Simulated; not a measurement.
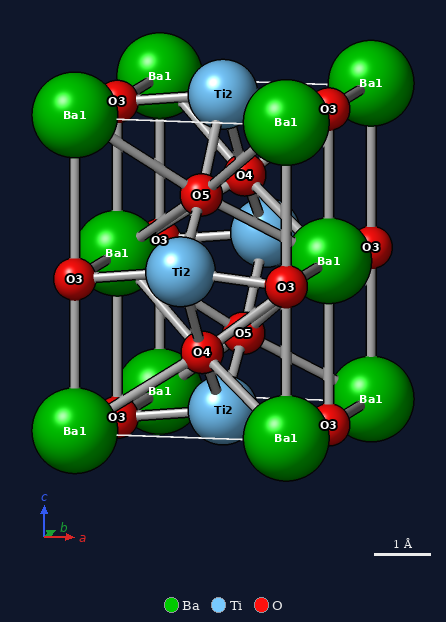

The structure as given in the input (ball-and-stick view of the cell 2 times as large as that of the calculation, set on its symmetry axes, seen slightly off an axis; atoms are numbered from 1 in the order of the input).

Geometry relaxation, with input and output: BaTiO3 (part 1 of 2)

System: BaTiO3 (Amm2, 5 atoms in the cell).
Method: DFT, PBE, plane waves, PAW, no spin polarisation.

The structure derives from an entry of the Crystallography Open Database. Figures and captions count atoms from 1; the log counts them from 0 in places.

Output
```
Engine: dft, x86_64-unknown-linux-gnu
Pseudopotentials: kind: paw
Pseudopotential: Ba, paw, valence charge 10, recommended cutoff 420 eV (normal), Ba.paw
Pseudopotential: Ti, paw, valence charge 12, recommended cutoff 420 eV (normal), Ti.paw
Pseudopotential: O, paw, valence charge 6, recommended cutoff 420 eV (normal), O.paw
Functional definition: PBE
  parameter kappa = 0.804
  parameter beta = 0.06672455060314922
  exchange = pbe_x(kappa = kappa, mu = beta*pi^2/3)
  correlation = pbe_c(beta = beta)
Crystal: 5 atoms, lattice volume = 63.020 Å³
Basis set: ecut = 420 eV, 1233 PW (Γ), exchange–correlation on 54×54×54 points (8 copies of the dense FFT grid, shifted against one another)
Bands: 25, of which v1, the nominal top of the filled ones, is band 20 counted from 1 (19 counted from 0)
Symmetry: 4 space group operations
Space group: Amm2 (ITA 38), of the structure as read, at distance tolerance 4.0e-5 Å
k-points: 21 of 64 (time reversal used)
Non-local potential: Ba, projectors of the file, l = 0: 3, l = 1: 2, l = 2: 2, l = 3: 2
Non-local potential: Ti, projectors of the file, l = 0: 3, l = 1: 2, l = 2: 3, l = 3: 1
Non-local potential: O, projectors of the file, l = 0: 2, l = 1: 2, l = 2: 1
PAW form: soft (Blöchl's): semilocal exchange-correlation on the pseudo side does not see the compensation charge
PAW one-centre angular grid: Ba, 194 points (default); XC on 64 Gauss nodes
PAW one-centre angular grid: Ti, 590 points (default); XC on 64 Gauss nodes
PAW one-centre angular grid: O, 110 points (default); XC on 64 Gauss nodes
Initial density: superposition of atomic densities (neutral atoms: chi_scale 0, normalization atom), corrected by the library's trained network
Initial wavefunctions: pseudopotential atomic-orbital guess
Functional: x = pbe(κ = 0.804, μ = 0.2195149727645171), c = pbe(β = 0.06672455060314922)
SCF iter   1: F=—  HF=-10159.536272 eV  |F-HF|=—  |Δ(HF+E_count)|=         —  Δρ=1.48e-3  dr2=7.85e-4  ethr=1.77e-3  ⟨swp⟩=4.4  Hψ=2224  notcnv=0  defer=41
preconditioner: auto → Resta (q_TF=auto, 2.529 Å⁻¹)  ε∞=5.6  [insulator: Δε(μ)=2.345 eV  Ē_g=12.296 eV  n_scr=18 (ndim 8)  ℏωp=26.5 eV  f_vac=0.000  ε∞_Penn≈5.6]
SCF iter   2: F=—  HF=-10159.536639 eV  |F-HF|=—  |Δ(HF+E_count)|=   3.67e-4  Δρ=8.01e-4  dr2=1.89e-4  ethr=1.96e-6  ⟨swp⟩=2.1  Hψ=1158  notcnv=0  defer=63
SCF iter   3: F=—  HF=-10159.536761 eV  |F-HF|=—  |Δ(HF+E_count)|=   1.22e-4  Δρ=4.30e-4  dr2=6.40e-5  ethr=4.72e-7  ⟨swp⟩=2.0  Hψ=743  notcnv=0  defer=63
SCF iter   4: F=—  HF=-10159.536521 eV  |F-HF|=—  |Δ(HF+E_count)|=   2.40e-4  Δρ=7.89e-5  dr2=3.11e-6  ethr=1.60e-7  ⟨swp⟩=2.9  Hψ=1005  notcnv=0  defer=41
SCF iter   5: F=—  HF=-10159.536522 eV  |F-HF|=—  |Δ(HF+E_count)|=   1.13e-6  Δρ=3.78e-5  dr2=6.04e-7  ethr=7.76e-9  ⟨swp⟩=2.1  Hψ=775  notcnv=0  defer=42
SCF iter   6: F=—  HF=-10159.536522 eV  |F-HF|=—  |Δ(HF+E_count)|=   1.89e-7  Δρ=1.78e-5  dr2=1.55e-7  ethr=1.51e-9  ⟨swp⟩=2.0  Hψ=906  notcnv=0  defer=42
SCF iter   7: F=-10159.536522 eV  HF=-10159.536522 eV  |F-HF|=3.71e-9  |Δ(HF+E_count)|=   4.46e-8  Δρ=3.65e-6  dr2=6.91e-9  ethr=2.50e-10  ⟨swp⟩=10.1  Hψ=2852  notcnv=0
SCF 1 converged in 7 iterations: F = -10159.536522 eV  dr2 = 6.91e-9
  greatest PAW one-centre occupation: 0.999 electrons in one spin orbital (limit 2), on the Ti atom at site 1 (counted from 0), in its partial waves of l = 0
relax step   1: F+E_penalty+E_count = -10159.53652247 eV  Δ(F+E_penalty+E_count) = +0.000e0 eV  max|allowed force component| = 3.269e-1 eV/Å  Δτ_max = 0.0000 Å  P = +8.883 GPa  Ω = 63.020 Å³  fix = [volume]  reactions: volume +8.883 GPa  (7 SCF iters, dr2 threshold 1.00e-7 eV, accepted)
Initial density: handed on by an earlier stage of this run
Initial wavefunctions: those handed on with the density
iter 1 solved again at ethr=3.24e-6 eV; its pass at ethr=3.10e-3 eV (dr2=1.30e-3 eV) is discarded
SCF iter   1: F=—  HF=-10159.539661 eV  |F-HF|=—  |Δ(HF+E_count)|=         —  Δρ=1.33e-3  dr2=1.37e-3  ethr=3.24e-6  ⟨swp⟩=2.0  Hψ=2102  notcnv=0  defer=44
preconditioner: auto → Resta (q_TF=auto, 2.529 Å⁻¹)  ε∞=5.6  [insulator: Δε(μ)=2.339 eV  Ē_g=12.293 eV  n_scr=18 (ndim 8)  ℏωp=26.5 eV  f_vac=0.000  ε∞_Penn≈5.6]
SCF iter   2: F=—  HF=-10159.539377 eV  |F-HF|=—  |Δ(HF+E_count)|=   2.84e-4  Δρ=7.12e-4  dr2=3.99e-4  ethr=3.24e-6  ⟨swp⟩=2.2  Hψ=756  notcnv=0  defer=63
SCF iter   3: F=—  HF=-10159.539117 eV  |F-HF|=—  |Δ(HF+E_count)|=   2.60e-4  Δρ=5.71e-4  dr2=2.10e-4  ethr=9.99e-7  ⟨swp⟩=2.0  Hψ=801  notcnv=0  defer=63
SCF iter   4: F=—  HF=-10159.539078 eV  |F-HF|=—  |Δ(HF+E_count)|=   3.93e-5  Δρ=1.21e-4  dr2=8.76e-6  ethr=5.24e-7  ⟨swp⟩=2.0  Hψ=744  notcnv=0  defer=39
SCF iter   5: F=—  HF=-10159.539078 eV  |F-HF|=—  |Δ(HF+E_count)|=   3.11e-7  Δρ=7.00e-5  dr2=2.43e-6  ethr=2.19e-8  ⟨swp⟩=2.1  Hψ=863  notcnv=0  defer=43
SCF iter   6: F=-10159.539079 eV  HF=-10159.539078 eV  |F-HF|=1.35e-7  |Δ(HF+E_count)|=   7.21e-8  Δρ=2.00e-5  dr2=1.32e-7  ethr=1.25e-9  ⟨swp⟩=8.9  Hψ=3066  notcnv=0
SCF 2 converged in 6 iterations: F = -10159.539079 eV  dr2 = 1.32e-7
relax step   2: F+E_penalty+E_count = -10159.53907860 eV  Δ(F+E_penalty+E_count) = -2.556e-3 eV  max|allowed force component| = 3.762e-1 eV/Å  Δτ_max = 0.0153 Å  P = +8.480 GPa  Ω = 63.020 Å³  energy of the carried Pulay correction = +7.222e-17 eV  fix = [volume]  reactions: volume +8.480 GPa  (6 SCF iters, dr2 threshold 5.00e-7 eV, accepted)
iter 1 solved again at ethr=2.31e-6 eV; its pass at ethr=3.10e-3 eV (dr2=9.25e-4 eV) is discarded
SCF iter   1: F=—  HF=-10159.542697 eV  |F-HF|=—  |Δ(HF+E_count)|=         —  Δρ=1.04e-3  dr2=9.61e-4  ethr=2.31e-6  ⟨swp⟩=3.0  Hψ=2280  notcnv=0  defer=63
preconditioner: auto → Resta (q_TF=auto, 2.529 Å⁻¹)  ε∞=5.7  [insulator: Δε(μ)=2.309 eV  Ē_g=12.270 eV  n_scr=18 (ndim 8)  ℏωp=26.5 eV  f_vac=0.000  ε∞_Penn≈5.7]
SCF iter   2: F=—  HF=-10159.542506 eV  |F-HF|=—  |Δ(HF+E_count)|=   1.91e-4  Δρ=5.90e-4  dr2=2.30e-4  ethr=2.31e-6  ⟨swp⟩=2.0  Hψ=736  notcnv=0  defer=63
SCF iter   3: F=—  HF=-10159.542249 eV  |F-HF|=—  |Δ(HF+E_count)|=   2.57e-4  Δρ=3.32e-4  dr2=9.10e-5  ethr=5.74e-7  ⟨swp⟩=2.0  Hψ=830  notcnv=0  defer=63
SCF iter   4: F=—  HF=-10159.542227 eV  |F-HF|=—  |Δ(HF+E_count)|=   2.26e-5  Δρ=6.80e-5  dr2=3.50e-6  ethr=2.28e-7  ⟨swp⟩=2.2  Hψ=803  notcnv=0  defer=63
SCF iter   5: F=-10159.542226 eV  HF=-10159.542226 eV  |F-HF|=2.62e-9  |Δ(HF+E_count)|=   5.94e-7  Δρ=2.28e-5  dr2=2.58e-7  ethr=1.25e-9  ⟨swp⟩=8.5  Hψ=3183  notcnv=0
SCF 3 converged in 5 iterations: F = -10159.542226 eV  dr2 = 2.58e-7
relax step   3: F+E_penalty+E_count = -10159.54222601 eV  Δ(F+E_penalty+E_count) = -3.147e-3 eV  max|allowed force component| = 2.707e-1 eV/Å  Δτ_max = 0.0066 Å  P = +8.177 GPa  Ω = 63.020 Å³  energy of the carried Pulay correction = +1.444e-16 eV  fix = [volume]  reactions: volume +8.177 GPa  (5 SCF iters, dr2 threshold 5.00e-7 eV, accepted)
Basis set: ecut = 420 eV, 1229 PW (Γ), exchange–correlation on 54×54×54 points (8 copies of the dense FFT grid, shifted against one another)
iter 1 solved again at ethr=7.60e-6 eV; its pass at ethr=3.10e-3 eV (dr2=3.04e-3 eV) is discarded
SCF iter   1: F=—  HF=-10159.546654 eV  |F-HF|=—  |Δ(HF+E_count)|=         —  Δρ=2.08e-3  dr2=3.16e-3  ethr=7.60e-6  ⟨swp⟩=2.5  Hψ=2300  notcnv=0  defer=43
preconditioner: auto → Resta (q_TF=auto, 2.529 Å⁻¹)  ε∞=5.7  [insulator: Δε(μ)=2.248 eV  Ē_g=12.230 eV  n_scr=18 (ndim 8)  ℏωp=26.5 eV  f_vac=0.000  ε∞_Penn≈5.7]
SCF iter   2: F=—  HF=-10159.546036 eV  |F-HF|=—  |Δ(HF+E_count)|=   6.17e-4  Δρ=1.16e-3  dr2=7.40e-4  ethr=7.60e-6  ⟨swp⟩=2.7  Hψ=757  notcnv=0  defer=62
SCF iter   3: F=—  HF=-10159.545893 eV  |F-HF|=—  |Δ(HF+E_count)|=   1.44e-4  Δρ=6.18e-4  dr2=2.66e-4  ethr=1.85e-6  ⟨swp⟩=2.0  Hψ=775  notcnv=0  defer=63
SCF iter   4: F=—  HF=-10159.545559 eV  |F-HF|=—  |Δ(HF+E_count)|=   3.34e-4  Δρ=1.37e-4  dr2=1.13e-5  ethr=6.65e-7  ⟨swp⟩=2.0  Hψ=840  notcnv=0  defer=56
SCF iter   5: F=—  HF=-10159.545558 eV  |F-HF|=—  |Δ(HF+E_count)|=   1.25e-6  Δρ=4.36e-5  dr2=8.60e-7  ethr=2.82e-8  ⟨swp⟩=2.4  Hψ=922  notcnv=0  defer=51
SCF iter   6: F=-10159.545557 eV  HF=-10159.545558 eV  |F-HF|=2.77e-7  |Δ(HF+E_count)|=   1.27e-7  Δρ=2.81e-5  dr2=4.04e-7  ethr=1.25e-9  ⟨swp⟩=10.1  Hψ=2986  notcnv=0
SCF 4 converged in 6 iterations: F = -10159.545557 eV  dr2 = 4.04e-7
relax step   4: F+E_penalty+E_count = -10159.54555745 eV  Δ(F+E_penalty+E_count) = -3.331e-3 eV  max|allowed force component| = 8.613e-2 eV/Å  Δτ_max = 0.0147 Å  P = +7.615 GPa  Ω = 63.020 Å³  fix = [volume]  reactions: volume +7.615 GPa  (6 SCF iters, dr2 threshold 5.00e-7 eV, accepted)
iter 1 solved again at ethr=5.71e-6 eV; its pass at ethr=3.10e-3 eV (dr2=2.28e-3 eV) is discarded
SCF iter   1: F=—  HF=-10159.546938 eV  |F-HF|=—  |Δ(HF+E_count)|=         —  Δρ=2.12e-3  dr2=2.34e-3  ethr=5.71e-6  ⟨swp⟩=2.2  Hψ=2194  notcnv=0  defer=43
preconditioner: auto → Resta (q_TF=auto, 2.529 Å⁻¹)  ε∞=5.7  [insulator: Δε(μ)=2.167 eV  Ē_g=12.182 eV  n_scr=18 (ndim 8)  ℏωp=26.5 eV  f_vac=0.000  ε∞_Penn≈5.7]
SCF iter   2: F=—  HF=-10159.546553 eV  |F-HF|=—  |Δ(HF+E_count)|=   3.85e-4  Δρ=1.18e-3  dr2=6.16e-4  ethr=5.71e-6  ⟨swp⟩=2.5  Hψ=747  notcnv=0  defer=62
SCF iter   3: F=—  HF=-10159.546469 eV  |F-HF|=—  |Δ(HF+E_count)|=   8.34e-5  Δρ=6.69e-4  dr2=2.39e-4  ethr=1.54e-6  ⟨swp⟩=2.0  Hψ=770  notcnv=0  defer=62
SCF iter   4: F=—  HF=-10159.546059 eV  |F-HF|=—  |Δ(HF+E_count)|=   4.11e-4  Δρ=1.51e-4  dr2=1.29e-5  ethr=5.97e-7  ⟨swp⟩=2.0  Hψ=808  notcnv=0  defer=54
SCF iter   5: F=—  HF=-10159.546060 eV  |F-HF|=—  |Δ(HF+E_count)|=   8.28e-7  Δρ=5.92e-5  dr2=1.72e-6  ethr=3.24e-8  ⟨swp⟩=2.0  Hψ=839  notcnv=0  defer=41
SCF iter   6: F=-10159.546060 eV  HF=-10159.546060 eV  |F-HF|=1.75e-7  |Δ(HF+E_count)|=   1.13e-7  Δρ=2.82e-5  dr2=3.85e-7  ethr=1.16e-9  ⟨swp⟩=10.2  Hψ=3023  notcnv=0
SCF 5 converged in 6 iterations: F = -10159.546060 eV  dr2 = 3.85e-7
relax step   5: F+E_penalty+E_count = -10159.54605971 eV  Δ(F+E_penalty+E_count) = -5.023e-4 eV  max|allowed force component| = 4.940e-2 eV/Å  Δτ_max = 0.0175 Å  P = +7.155 GPa  Ω = 63.020 Å³  energy of the carried Pulay correction = -3.611e-17 eV  fix = [volume]  reactions: volume +7.155 GPa  (6 SCF iters, dr2 threshold 4.64e-7 eV, accepted)
iter 1 solved again at ethr=1.78e-6 eV; its pass at ethr=3.10e-3 eV (dr2=7.14e-4 eV) is discarded
SCF iter   1: F=—  HF=-10159.547044 eV  |F-HF|=—  |Δ(HF+E_count)|=         —  Δρ=1.16e-3  dr2=7.23e-4  ethr=1.78e-6  ⟨swp⟩=2.0  Hψ=2345  notcnv=0  defer=49
preconditioner: auto → Resta (q_TF=auto, 2.529 Å⁻¹)  ε∞=5.7  [insulator: Δε(μ)=2.171 eV  Ē_g=12.168 eV  n_scr=18 (ndim 8)  ℏωp=26.5 eV  f_vac=0.000  ε∞_Penn≈5.7]
SCF iter   2: F=—  HF=-10159.546923 eV  |F-HF|=—  |Δ(HF+E_count)|=   1.22e-4  Δρ=6.49e-4  dr2=1.84e-4  ethr=1.78e-6  ⟨swp⟩=2.0  Hψ=738  notcnv=0  defer=63
SCF iter   3: F=—  HF=-10159.546575 eV  |F-HF|=—  |Δ(HF+E_count)|=   3.48e-4  Δρ=3.64e-4  dr2=7.14e-5  ethr=4.60e-7  ⟨swp⟩=2.0  Hψ=898  notcnv=0  defer=63
SCF iter   4: F=—  HF=-10159.546563 eV  |F-HF|=—  |Δ(HF+E_count)|=   1.15e-5  Δρ=7.63e-5  dr2=3.06e-6  ethr=1.79e-7  ⟨swp⟩=2.3  Hψ=781  notcnv=0  defer=63
SCF iter   5: F=-10159.546563 eV  HF=-10159.546563 eV  |F-HF|=1.20e-7  |Δ(HF+E_count)|=   2.45e-7  Δρ=2.73e-5  dr2=3.74e-7  ethr=1.19e-9  ⟨swp⟩=9.0  Hψ=3174  notcnv=0
SCF 6 converged in 5 iterations: F = -10159.546563 eV  dr2 = 3.74e-7
relax step   6: F+E_penalty+E_count = -10159.54656329 eV  Δ(F+E_penalty+E_count) = -5.036e-4 eV  max|allowed force component| = 2.471e-2 eV/Å  Δτ_max = 0.0084 Å  P = +7.418 GPa  Ω = 63.020 Å³  energy of the carried Pulay correction = +7.222e-17 eV  fix = [volume]  reactions: volume +7.418 GPa  (5 SCF iters, dr2 threshold 4.76e-7 eV, accepted)
iter 1 solved again at ethr=2.91e-7 eV; its pass at ethr=3.10e-3 eV (dr2=1.17e-4 eV) is discarded
SCF iter   1: F=—  HF=-10159.546990 eV  |F-HF|=—  |Δ(HF+E_count)|=         —  Δρ=4.42e-4  dr2=1.19e-4  ethr=2.91e-7  ⟨swp⟩=2.2  Hψ=2136  notcnv=0  defer=42
preconditioner: auto → Resta (q_TF=auto, 2.529 Å⁻¹)  ε∞=5.7  [insulator: Δε(μ)=2.175 eV  Ē_g=12.178 eV  n_scr=18 (ndim 8)  ℏωp=26.5 eV  f_vac=0.000  ε∞_Penn≈5.7]
SCF iter   2: F=—  HF=-10159.546970 eV  |F-HF|=—  |Δ(HF+E_count)|=   1.98e-5  Δρ=2.46e-4  dr2=2.75e-5  ethr=2.91e-7  ⟨swp⟩=2.0  Hψ=739  notcnv=0  defer=62
SCF iter   3: F=—  HF=-10159.546627 eV  |F-HF|=—  |Δ(HF+E_count)|=   3.43e-4  Δρ=1.28e-4  dr2=8.08e-6  ethr=6.87e-8  ⟨swp⟩=2.2  Hψ=921  notcnv=0  defer=40
SCF iter   4: F=—  HF=-10159.546625 eV  |F-HF|=—  |Δ(HF+E_count)|=   1.51e-6  Δρ=2.89e-5  dr2=3.51e-7  ethr=2.02e-8  ⟨swp⟩=2.2  Hψ=741  notcnv=0  defer=40
SCF iter   5: F=—  HF=-10159.546625 eV  |F-HF|=—  |Δ(HF+E_count)|=   1.37e-8  Δρ=1.03e-5  dr2=4.84e-8  ethr=8.77e-10  ⟨swp⟩=2.1  Hψ=875  notcnv=0  defer=40
SCF iter   6: F=-10159.546625 eV  HF=-10159.546625 eV  |F-HF|=5.97e-9  |Δ(HF+E_count)|=   1.15e-9  Δρ=4.85e-6  dr2=1.21e-8  ethr=9.54e-11  ⟨swp⟩=8.7  Hψ=2818  notcnv=0
SCF 7 converged in 6 iterations: F = -10159.546625 eV  dr2 = 1.21e-8
relax step   7: F+E_penalty+E_count = -10159.54662518 eV  Δ(F+E_penalty+E_count) = -6.189e-5 eV  max|allowed force component| = 2.715e-3 eV/Å  Δτ_max = 0.0030 Å  P = +7.306 GPa  Ω = 63.020 Å³  fix = [volume]  reactions: volume +7.306 GPa  (6 SCF iters, dr2 threshold 3.82e-8 eV, accepted)
Initial wavefunctions: pseudopotential atomic-orbital guess (no wavefunctions were taken with the density)
iter 1 solved again at ethr=1.02e-8 eV; its pass at ethr=3.10e-3 eV (dr2=4.08e-6 eV) is discarded
SCF iter   1: F=—  HF=-10159.547196 eV  |F-HF|=—  |Δ(HF+E_count)|=         —  Δρ=6.76e-5  dr2=3.71e-7  ethr=1.02e-8  ⟨swp⟩=3.8  Hψ=3779  notcnv=0  defer=62
preconditioner: auto → Resta (q_TF=auto, 2.529 Å⁻¹)  ε∞=5.7  [insulator: Δε(μ)=2.169 eV  Ē_g=12.173 eV  n_scr=18 (ndim 8)  ℏωp=26.5 eV  f_vac=0.000  ε∞_Penn≈5.7]
SCF iter   2: F=—  HF=-10159.546864 eV  |F-HF|=—  |Δ(HF+E_count)|=   3.32e-4  Δρ=3.79e-5  dr2=2.82e-7  ethr=9.28e-10  ⟨swp⟩=3.0  Hψ=1022  notcnv=0  defer=62
SCF iter   3: F=—  HF=-10159.546865 eV  |F-HF|=—  |Δ(HF+E_count)|=   1.11e-6  Δρ=2.14e-5  dr2=3.70e-8  ethr=7.04e-10  ⟨swp⟩=2.2  Hψ=713  notcnv=0  defer=62
SCF iter   4: F=—  HF=-10159.546866 eV  |F-HF|=—  |Δ(HF+E_count)|=   5.80e-7  Δρ=7.04e-6  dr2=3.34e-9  ethr=9.26e-11  ⟨swp⟩=2.1  Hψ=828  notcnv=0  defer=62
SCF iter   5: F=—  HF=-10159.546866 eV  |F-HF|=—  |Δ(HF+E_count)|=   7.56e-8  Δρ=1.62e-6  dr2=6.26e-10  ethr=8.36e-12  ⟨swp⟩=2.0  Hψ=854  notcnv=0  defer=62
SCF iter   6: F=—  HF=-10159.546866 eV  |F-HF|=—  |Δ(HF+E_count)|=   1.59e-9  Δρ=7.94e-7  dr2=2.08e-10  ethr=1.00e-12  ⟨swp⟩=10.4  Hψ=2994  notcnv=0
SCF iter   7: F=-10159.546866 eV  HF=-10159.546866 eV  |F-HF|=5.46e-12  |Δ(HF+E_count)|=  6.00e-11  Δρ=1.68e-7  dr2=7.25e-12  ethr=1.00e-12  ⟨swp⟩=4.0  Hψ=1788  notcnv=0
SCF 8 converged in 7 iterations: F = -10159.546866 eV  dr2 = 7.25e-12
relax step   8: F+E_penalty+E_count = -10159.54686592 eV  Δ(F+E_penalty+E_count) = -2.407e-4 eV  max|allowed force component| = 2.577e-3 eV/Å  Δτ_max = 0.0000 Å  P = +7.309 GPa  Ω = 63.020 Å³  fix = [volume]  reactions: volume +7.309 GPa  stress off target by 6.70e-2 GPa on what of the cell is left free  SCF on the basis re-selected at this cell (its energy is not comparable with the rows above)  (7 SCF iters)
```

Timing: the PBE fixed-volume relaxation behind this (5 atoms in its input) needed 36 s of wall time on one thread of Intel Xeon at 2.7 GHz, with a peak memory of 0.4 GiB. Command: `dft run input.yaml --threads 1 --pin off --max-ram 2560MiB --backend cpu --events-out ev --progress --plain --runs-dir out`. The host was shared, so the time is rough. The program was a development build.
